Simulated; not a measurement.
# How fast states decay through Bi2Te2S

How good a tunnel barrier is Bi2Te2S, and along which direction does it leak most?

Method: PBE DFT, plane waves, PAW files, in the first sound run; inputs show where later runs differ.

## (1) The structure

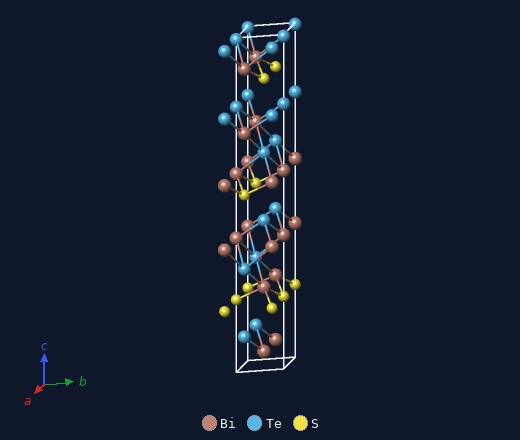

Start, viewed slightly off an axis; bismuth pink, tellurium blue, sulfur yellow. 2×1×1 cells are drawn. This picture shows the conventional cell, with its axes. Bonds to atoms that aren't drawn are left out. Some periodic images of atoms are drawn too.

Structure file:

```cif
data_structure
_symmetry_space_group_name_H-M 'P 1'
_symmetry_Int_Tables_number 1
_cell_length_a 10.3604
_cell_length_b 10.3604
_cell_length_c 10.3604
_cell_angle_alpha 24.049
_cell_angle_beta 24.049
_cell_angle_gamma 24.049
_cell_volume 162.29
loop_
_atom_site_label
_atom_site_type_symbol
_atom_site_fract_x
_atom_site_fract_y
_atom_site_fract_z
_atom_site_occupancy
Bi1 Bi 0.59905 0.59905 0.59905 1
Bi2 Bi 0.40636 0.40636 0.40636 1
Te3 Te 0.00463 0.00463 0.00463 1
Te4 Te 0.20698 0.20698 0.20698 1
S5 S 0.78297 0.78297 0.78297 1
```

## (2) The bulk crystal and its band edges

The energy window and the wavevectors of the next steps follow from the band edges, so these are searched first, off the mesh as well.

input.yaml reads:

```yaml
crystal:
  lattice:
    - [2.1584051215, 1.2461557779, 10.0561645489]
    - [-2.1584051215, 1.2461557779, 10.0561645489]
    - [0.0, -2.4923115558, 10.0561645489]
  atoms:
    - { symbol: Bi, position: [0.599054, 0.599054, 0.599054] }
    - { symbol: Bi, position: [0.406365, 0.406365, 0.406365] }
    - { symbol: Te, position: [0.004634, 0.004634, 0.004634] }
    - { symbol: Te, position: [0.20698, 0.20698, 0.20698] }
    - { symbol: S, position: [0.782966, 0.782966, 0.782966] }
kpoints:
  mp_grid: { grid: [6, 6, 6] }
  band_path: { path: [VBM, CBM], npoints: 30 }
scf:
  occupations: { method: fixed }
hamiltonian:
  xc: pbe
output:
  eigenvalues: true
```

Started as:

```
$ dft run input.yaml --threads 2 --pin off --max-ram 4096MiB --backend cpu --events-out ev --progress --plain --runs-dir out
```

Numbers of over 12 decimals in the logs are rounded to 6 here.

The log of the run:

```text
basis.fft_grid_basis auto: the FFT boxes are laid along the combinations [[1, 0, -1], [0, 1, -1], [0, 0, 1]] of the cell's own vectors, 4.317, 4.317 and 10.360 Å long. The dense box has 30×30×72 points. Along the cell's own vectors, as sized, it would have 72×72×72, 5.76 times as many. Of the 6 symmetry operations that the crystal satisfies within crystal.symmetry.tolerance (time reversal apart; of a slab, those that [...]
Engine: dft, aarch64-unknown-linux-gnu
Pseudopotentials: kind: paw
Pseudopotential: Bi, paw, valence charge 15, recommended cutoff 420 eV (normal), Bi.paw
Pseudopotential: Te, paw, valence charge 16, recommended cutoff 420 eV (normal), Te.paw
Pseudopotential: S, paw, valence charge 6, recommended cutoff 420 eV (normal), S.paw
Functional definition: PBE
  parameter kappa = 0.804
  parameter beta = 0.066725
  exchange = pbe_x(kappa = kappa, mu = beta*pi^2/3)
  correlation = pbe_c(beta = beta)
Crystal: 5 atoms, lattice volume = 162.289 Å³
Basis set: ecut = 420 eV, 3165 PW (Γ), FFT grids on a1−a3, a2−a3, a3
Bands: 41, of which v1, the nominal top of the filled ones, is band 34 counted from 1 (33 counted from 0)
Symmetry: 6 space group operations
Space group: R3m (ITA 160), of the structure as read, at distance tolerance 5.5e-5 Å
k-points: 32 of 216 (time reversal used)
Non-local potential: Bi, projectors of the file, l = 0: 2, l = 1: 2, l = 2: 2, l = 3: 2
Non-local potential: Te, projectors of the file, l = 0: 2, l = 1: 2, l = 2: 2, l = 3: 2
Non-local potential: S, projectors of the file, l = 0: 2, l = 1: 2, l = 2: 2
PAW form: soft (Blöchl's): semilocal exchange-correlation on the pseudo side does not see the compensation charge
PAW one-centre angular grid: Bi, 590 points (default); XC on 64 Gauss nodes
PAW one-centre angular grid: Te, 590 points (default); XC on 64 Gauss nodes
PAW one-centre angular grid: S, 110 points (default); XC on 64 Gauss nodes
Initial density: superposition of atomic densities (neutral atoms: chi_scale 0, normalization atom), corrected by the library's trained network
Initial wavefunctions: pseudopotential atomic-orbital guess
Functional: x = pbe(κ = 0.804, μ = 0.219515), c = pbe(β = 0.066725)
SCF iter   1: F=—  HF=-39656.296335 eV  |F-HF|=—  |Δ(HF+E_count)|=         —  Δρ=1.91e-3  dr2=2.06e-2  ethr=1.77e-3  ⟨swp⟩=5.5  Hψ=4481  notcnv=0  defer=141
preconditioner: auto → Resta (q_TF=auto, 2.360 Å⁻¹)  ε∞=4.5  [insulator: Δε(μ)=0.841 eV  Ē_g=8.268 eV  n_scr=36 (ndim 8)  ℏωp=15.4 eV  f_vac=0.019  ε∞_Penn≈4.5]
SCF iter   2: F=—  HF=-39656.292087 eV  |F-HF|=—  |Δ(HF+E_count)|=   4.25e-3  Δρ=7.79e-4  dr2=2.24e-3  ethr=3.03e-5  ⟨swp⟩=3.2  Hψ=2400  notcnv=0  defer=157
SCF iter   3: F=—  HF=-39656.292034 eV  |F-HF|=—  |Δ(HF+E_count)|=   5.28e-5  Δρ=4.15e-4  dr2=3.54e-4  ethr=3.30e-6  ⟨swp⟩=2.0  Hψ=1573  notcnv=0  defer=156
SCF iter   4: F=—  HF=-39656.292136 eV  |F-HF|=—  |Δ(HF+E_count)|=   1.02e-4  Δρ=2.01e-4  dr2=1.20e-4  ethr=5.20e-7  ⟨swp⟩=2.2  Hψ=1671  notcnv=0  defer=144
SCF iter   5: F=—  HF=-39656.292163 eV  |F-HF|=—  |Δ(HF+E_count)|=   2.69e-5  Δρ=6.28e-5  dr2=7.50e-6  ethr=1.76e-7  ⟨swp⟩=2.0  Hψ=1576  notcnv=0  defer=109
SCF iter   6: F=—  HF=-39656.292173 eV  |F-HF|=—  |Δ(HF+E_count)|=   1.00e-5  Δρ=1.57e-5  dr2=6.44e-7  ethr=1.10e-8  ⟨swp⟩=2.4  Hψ=2073  notcnv=0  defer=63
SCF iter   7: F=-39656.292174 eV  HF=-39656.292174 eV  |F-HF|=7.49e-8  |Δ(HF+E_count)|=   6.18e-7  Δρ=5.32e-6  dr2=5.98e-8  ethr=1.47e-10  ⟨swp⟩=10.9  Hψ=6059  notcnv=0
SCF 1 converged in 7 iterations: F = -39656.292174 eV  dr2 = 5.98e-8
  greatest PAW one-centre occupation: 0.998 electrons in one spin orbital (limit 2), on the Te atom at site 3 (counted from 0), in its partial waves of l = 2
NSCF: frozen V_eff on 32 k-points
NSCF: frozen V_eff on 32 k-points
[...]
SCF converged after 7 iterations
Free energy (F): -39656.292174 eV
Harris-Foulkes:  -39656.292174 eV  (|F-HF|=7.49e-8)
Internal energy: -39656.292174 eV  (E = F + TS)
E sigma→0 (E₀):  -39656.292174 eV
Fermi energy:    8.006264 eV
--- Per-component energies (eV) ---
  E_band       = -780.738504
  E_kinetic    = 1067.197479
  E_local      = -6268.507521  (includes V_loc(G=0)·N_el)
  E_nonlocal   = 531.263023
  E_hartree    = 2904.710245
  E_xc         = -648.058261
  E_vxc        = -583.435272  (∫ρ·V_xc dr)
  E_paw        = -31250.448537  (= ΣΔE_a)
  E_vpaw       = -1336.672450  (= ΣTr[D̂ρ^β])
  E_aug_tail   = -0.001242  (compensation charges beyond the density's cutoff)
  E_ewald      = -5992.447359
  E_smearing   = -0.000000  (= −TS)
  E_closure    = -0.000000  (closes the sum)
  Σ components = -39656.292174   (vs F -39656.292174, Δ=0.00e0)
--- Band table (eV; the first three rows and the last of 32) ---
  k-point 0: bands = [... 30 lower, 6.9447, 7.5986, 7.5986, 8.0063, 8.8321, 9.3967, 9.3967, 10.3976, ... 3 higher]
  k-point 1: bands = [... 30 lower, 6.9594, 7.2658, 7.4639, 7.6656, 9.4928, 9.7789, 10.0273, 10.5186, ... 3 higher]
  k-point 2: bands = [... 30 lower, 6.0225, 7.0220, 7.4177, 7.5868, 9.2198, 10.0562, 10.2005, 11.1404, ... 3 higher]
  k-point 31: bands = [... 30 lower, 6.9962, 7.4902, 7.4902, 7.9754, 9.0077, 9.6954, 9.6954, 10.2867, ... 3 higher]
```

The job ended after 2.2 min (2 threads of Arm Neoverse N1, shared host; peak memory 0.45 GiB).

This step gave:

```yaml
free_energy: -39656.2922 eV
fermi_energy: 8.006 eV
gap_on_the_k_mesh: 0.8259 eV
gap_on_path: 0.7447 eV, by band count; negative where bands overlap
direct_gap_on_path: 0.8259 eV
edge_places_on_path: 0, 0.2857 1/A along the path
```

The electronic bands at the labelled points (eV, zero at the Fermi level (highest filled level under fixed occupations); # counts the bands kept):

| point | #6 | #7 | #8 | #9 | #10 | #11 | #12 | #13 |
| --- | --- | --- | --- | --- | --- | --- | --- | --- |
| VBM | -1.18 | -1.10 | -0.57 | -0.41 | 0.08 | 1.08 | 1.45 | 1.57 |
| CBM | -1.06 | -1.06 | -0.41 | -0.41 | 0.00 | 0.83 | 1.39 | 1.39 |

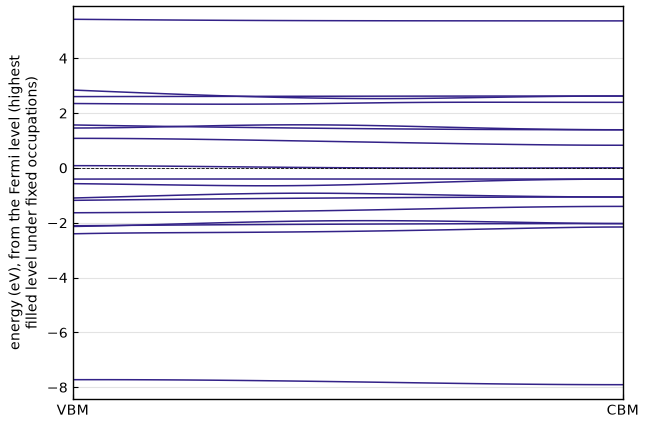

Electronic bands along the path.

The searched edges give 0.745 eV, under the 0.826 eV of the mesh, which misses an edge.

## (3) Complex bands

This step: PBE DFT, plane waves, PAW files; complex bands by layer matching along the plane's normal.

The same crystal is laid in a cell whose first two vectors span the (001) plane (indices of the standard conventional cell, whose axes can be ordered otherwise than in the bulk input). At fixed energy and wavevector in the plane the solver finds all kz, real and complex. A few wavevectors are listed, (0, 0), (0, -0.0755) and (0.5, 0) in units of the plane's reciprocal vectors; the slowest state needn't be among them.

input.yaml reads:

```yaml
crystal:
  lattice:
    - [4.316810243, 0.0, 0.0]
    - [2.1584051215, 3.7384673338, 0.0]
    - [2.1584051215, 1.2461557779, 10.0561645489]
  atoms:
    - { symbol: Bi, position: [0.599054, 0.599054, 0.202838] }
    - { symbol: Bi, position: [0.406365, 0.406365, 0.780905] }
    - { symbol: Te, position: [0.004634, 0.004634, 0.986098] }
    - { symbol: Te, position: [0.20698, 0.20698, 0.37906] }
    - { symbol: S, position: [0.782966, 0.782966, 0.651102] }
kpoints:
  mp_grid: { grid: [6, 6, 6] }
scf:
  occupations: { method: fixed }
hamiltonian:
  xc: pbe
output:
  eigenvalues: true
  transmission:
    leads: [[0, 0]]
    kpoints: [[0.0, 0.0], [0.0, -0.0755], [0.5, 0.0]]
    e_range: [-1.0, 1.74]
    de: 0.05
```

The log of the run:

```text
[...]
Crystal: 5 atoms, lattice volume = 162.289 Å³
Basis set: ecut = 420 eV, 3165 PW (Γ)
Bands: 41, of which v1, the nominal top of the filled ones, is band 34 counted from 1 (33 counted from 0)
Symmetry: 6 space group operations
[...]
k-points: 32 of 216 (time reversal used)
[...]
SCF iter   1: F=—  HF=-39656.296529 eV  |F-HF|=—  |Δ(HF+E_count)|=         —  Δρ=1.92e-3  dr2=2.06e-2  ethr=1.77e-3  ⟨swp⟩=5.4  Hψ=4461  notcnv=0  defer=141
[...]
SCF iter   7: F=-39656.292174 eV  HF=-39656.292174 eV  |F-HF|=7.70e-8  |Δ(HF+E_count)|=   5.91e-7  Δρ=5.71e-6  dr2=6.49e-8  ethr=1.47e-10  ⟨swp⟩=11.0  Hψ=6185  notcnv=0
SCF 1 converged in 7 iterations: F = -39656.292174 eV  dr2 = 6.49e-8
[...]
transmission: 16 of 48 steps passed
transmission: 32 of 48 steps passed
transmission: 48 of 48 steps passed
SCF converged after 7 iterations
Free energy (F): -39656.292174 eV
[...]
Internal energy: -39656.292174 eV  (E = F + TS)
E sigma→0 (E₀):  -39656.292174 eV
Fermi energy:    8.006269 eV
[...]
--- Band table (eV; the first three rows and the last of 32) ---
  k-point 0: bands = [... 30 lower, 6.9447, 7.5986, 7.5986, 8.0063, 8.8321, 9.3967, 9.3967, 10.3976, ... 3 higher]
  k-point 1: bands = [... 30 lower, 6.9563, 7.5720, 7.5720, 7.9975, 8.8755, 9.4583, 9.4583, 10.3721, ... 3 higher]
  k-point 2: bands = [... 30 lower, 6.9818, 7.5181, 7.5181, 7.9822, 8.9629, 9.6025, 9.6025, 10.3169, ... 3 higher]
  k-point 31: bands = [... 30 lower, 5.6876, 6.5934, 7.2630, 7.5093, 9.8627, 10.1987, 10.6202, 11.9733, ... 3 higher]
--- Transmission ---
  basis      : 151 plane waves across, 16 finite elements along
  points     : 3, as listed
  energies   : 55 from -1.000000 to 1.700000 eV about the Fermi level, 0.050000 eV apart; the leads are filled to 0.412926 eV, and channels, transmission and decay are at 0.400000 eV
  crystal 0  : S1Bi2Te2, at the sites [0, 0], period 10.0562 Å: whole cells are its period
    offset         : up to 0.0000 Å between an atom of the period and one for which it stands
    channels       : 0.000000e0 a spin
    conductance    : none, the energies end too early or step too widely for 300 K: set another output.transmission.e_range or a lower de, or, where they end at an eighth of basis.ecutwfc, a higher one
    slowest decay  : 0.1300 /Å at (0.5000, 0.0000)
```

The job ended after 1.9 min (2 threads; peak memory 0.51 GiB).

This step gave:

```
level to which the leads are filled                       : 0.4129 eV from the Fermi level
decay constant at the filling level, zone centre          : 0.2308 Å⁻¹
decay constant at the filling level, slowest listed point : 0.13 Å⁻¹
```

K parallel (0, 0); values up to 1.5 1/Å, a degenerate pair printed once or twice; energies at which all values exceed this have no row. Table of Im kz of the slowest decaying states by energy, zero at the highest filled level on the SCF mesh:

| energy (eV) | decay 1 (Å⁻¹) | decay 2 (Å⁻¹) | decay 3 (Å⁻¹) | decay 4 (Å⁻¹) |
| --- | --- | --- | --- | --- |
| -1.0000 | 0.0783 | 0.299 | 0.761 | 0.822 |
| -0.7500 | 0.205 | 0.333 | 0.701 | 0.819 |
| -0.5000 | 0.356 | 0.622 | 0.811 | 0.966 |
| -0.2500 | 0.203 | 0.398 | 0.482 | 0.801 |
| 0.0000 | 0.00699 | 0.268 | 0.512 | 0.789 |
| 0.2500 | 0.239 | 0.288 | 0.566 | 0.774 |
| 0.5000 | 0.215 | 0.285 | 0.585 | 0.759 |
| 0.7500 | 0.123 | 0.265 | 0.590 | 0.742 |
| 1.0000 | 0.224 | 0.589 | 0.724 | 0.902 |
| 1.2500 | 0.145 | 0.191 | 0.583 | 0.704 |
| 1.5000 | 0.229 | 0.574 | 0.683 | 0.870 |

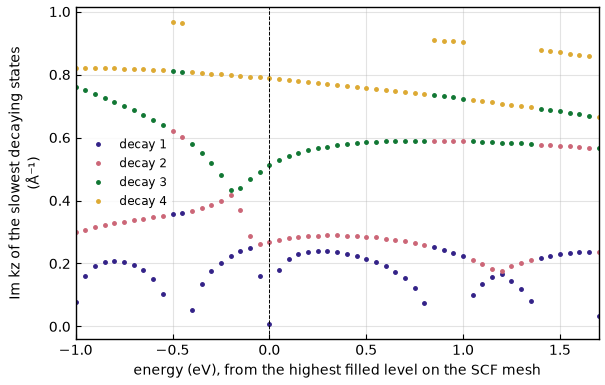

Im kz of the slowest decaying states against energy.

K parallel (0, -0.0755); values up to 1.5 1/Å, a degenerate pair printed once or twice; energies at which all values exceed this have no row. Table of Im kz of the slowest decaying states by energy, zero at the highest filled level on the SCF mesh:

```csv
energy (eV),decay 1 (Å⁻¹),decay 2 (Å⁻¹),decay 3 (Å⁻¹),decay 4 (Å⁻¹)
-1.0000,0.189,0.226,0.814,0.931
-0.7500,0.0936,0.207,0.220,0.782
-0.5000,0.165,0.179,0.744,0.905
-0.2500,0.085,0.192,0.303,0.709
0.0000,0.264,0.344,0.680,0.879
0.2500,0.139,0.288,0.344,0.658
0.5000,0.195,0.289,0.308,0.643
0.7500,0.207,0.251,0.274,0.630
1.0000,0.088,0.217,0.240,0.618
1.2500,0.104,0.135,0.178,0.607
1.5000,0.180,0.595,0.713,0.888
```

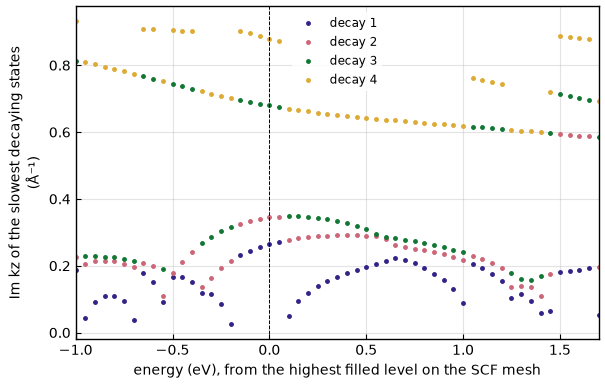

Im kz of the slowest decaying states, plotted against energy.

K parallel (0.5, 0); values up to 1.5 1/Å, a degenerate pair printed once or twice; energies at which all values exceed this have no row. The Im kz of the slowest decaying states by energy, zero at the highest filled level on the SCF mesh:

```
energy (eV)  decay 1 (Å⁻¹)  decay 2 (Å⁻¹)  decay 3 (Å⁻¹)  decay 4 (Å⁻¹)
    -1.0000        0.00861         0.0913          0.723              -
    -0.7500          0.701              -              -              -
    -0.5000         0.0922          0.123          0.678              -
    -0.2500         0.0751          0.123          0.188          0.654
     0.0000          0.114          0.141          0.219          0.629
     0.2500          0.129          0.149          0.235          0.604
     0.5000          0.128          0.151          0.240          0.576
     0.7500          0.108          0.147          0.237          0.547
     1.0000         0.0479          0.137          0.226          0.516
     1.2500          0.118          0.207          0.482              -
     1.5000         0.0819          0.175          0.444              -
```

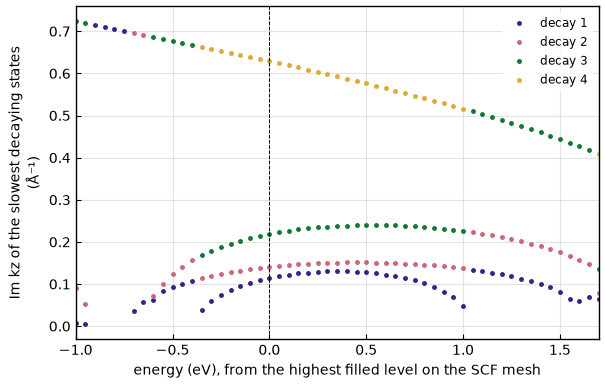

Im kz of the slowest decaying states against energy.

At the listed wavevectors the last open channel is at +0.05 eV and the next at +0.85 eV on the grid. At +0.40 eV, the grid energy nearest the filling level (the middle of the gap on the SCF mesh), the slowest state at the listed wavevectors decays with κ = 0.13 Å⁻¹, its amplitude falling by e over 7.7 Å. Through 1 nm of this crystal that state's transmission falls by exp(−2 × 0.13 Å⁻¹ × 10 Å) = 0.074.

## (4) Decay over the two-dimensional zone

The listed points could miss the slowest state, so one energy near mid-gap is solved on a mesh of 14×14.

Edit input.yaml of step 3 so:

```diff
@@ -19,6 +19,2 @@
   eigenvalues: true
-  transmission:
-    leads: [[0, 0]]
-    kpoints: [[0.0, 0.0], [0.0, -0.0755], [0.5, 0.0]]
-    e_range: [-1.0, 1.74]
-    de: 0.05
+  transmission: { leads: [[0, 0]], kmesh: [14, 14], e_range: [0.37, 0.38], de: 0.05 }
```

The log of the run:

```text
[...]
Crystal: 5 atoms, lattice volume = 162.289 Å³
Basis set: ecut = 420 eV, 3165 PW (Γ)
Bands: 41, of which v1, the nominal top of the filled ones, is band 34 counted from 1 (33 counted from 0)
Symmetry: 6 space group operations
[...]
k-points: 32 of 216 (time reversal used)
[...]
SCF iter   1: F=—  HF=-39656.296529 eV  |F-HF|=—  |Δ(HF+E_count)|=         —  Δρ=1.92e-3  dr2=2.06e-2  ethr=1.77e-3  ⟨swp⟩=5.4  Hψ=4461  notcnv=0  defer=141
[...]
SCF iter   7: F=-39656.292174 eV  HF=-39656.292174 eV  |F-HF|=7.70e-8  |Δ(HF+E_count)|=   5.91e-7  Δρ=5.71e-6  dr2=6.49e-8  ethr=1.47e-10  ⟨swp⟩=11.0  Hψ=6185  notcnv=0
SCF 1 converged in 7 iterations: F = -39656.292174 eV  dr2 = 6.49e-8
[...]
transmission: 64 of 384 steps passed
transmission: 96 of 384 steps passed
[...]
transmission: 384 of 384 steps passed
SCF converged after 7 iterations
Free energy (F): -39656.292174 eV
[...]
Internal energy: -39656.292174 eV  (E = F + TS)
E sigma→0 (E₀):  -39656.292174 eV
Fermi energy:    8.006269 eV
[...]
--- Band table (eV; the first three rows and the last of 32) ---
  k-point 0: bands = [... 30 lower, 6.9447, 7.5986, 7.5986, 8.0063, 8.8321, 9.3967, 9.3967, 10.3976, ... 3 higher]
  k-point 1: bands = [... 30 lower, 6.9563, 7.5720, 7.5720, 7.9975, 8.8755, 9.4583, 9.4583, 10.3721, ... 3 higher]
  k-point 2: bands = [... 30 lower, 6.9818, 7.5181, 7.5181, 7.9822, 8.9629, 9.6025, 9.6025, 10.3169, ... 3 higher]
  k-point 31: bands = [... 30 lower, 5.6876, 6.5934, 7.2630, 7.5093, 9.8627, 10.1987, 10.6202, 11.9733, ... 3 higher]
--- Transmission ---
  basis      : 151 plane waves across, 16 finite elements along
  points     : 24, standing for a mesh of 14 x 14
  energies   : 1 from 0.370000 to 0.370000 eV about the Fermi level; the leads are filled to 0.412926 eV, and channels, transmission and decay are at 0.370000 eV
  crystal 0  : S1Bi2Te2, at the sites [0, 0], period 10.0562 Å: whole cells are its period
[...]
channels       : 0.000000e0 a spin
    conductance    : none, crystal 0 has no channel at the energies, or these end too early or step too widely for 300 K: set another output.transmission.e_range or a lower de, or, where they end at an eighth of basis.ecutwfc, a higher one
    slowest decay  : 0.1302 /Å at (0.5000, 0.0000)
```

Wall time 62 s (2 threads); peak memory 0.57 GiB; 1.7 min of CPU time.

This step gave:

```yaml
least_decay_constant_on_the_mesh: 0.1302 Å⁻¹
```

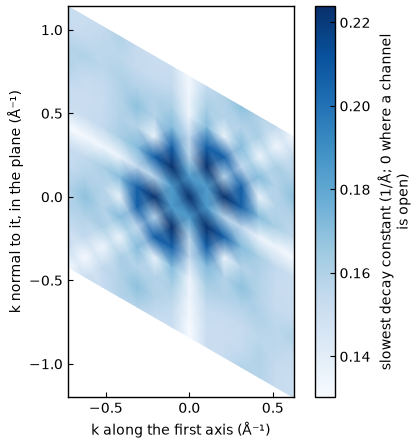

Slowest decay constant (1/Å; 0 where a channel is open) over k1 and k2. At 0.3700 eV from the Fermi level.

The least value on the mesh is 0.130 Å⁻¹ at +0.37 eV. At that energy the listed points give about 0.130 Å⁻¹ by interpolation, so the mesh holds no clearly slower state.

(Continued in part 2 of 3.)

[Logs are printed without paths, hosts, clocks, repeated set-up lines and the standing remarks that a program may print on its own settings, such as how far it seeks lower states.]

[Hosts, paths, dates, database ids (printed as entryN), source tags and the programs' standing remarks are cut or masked in the printed files.]
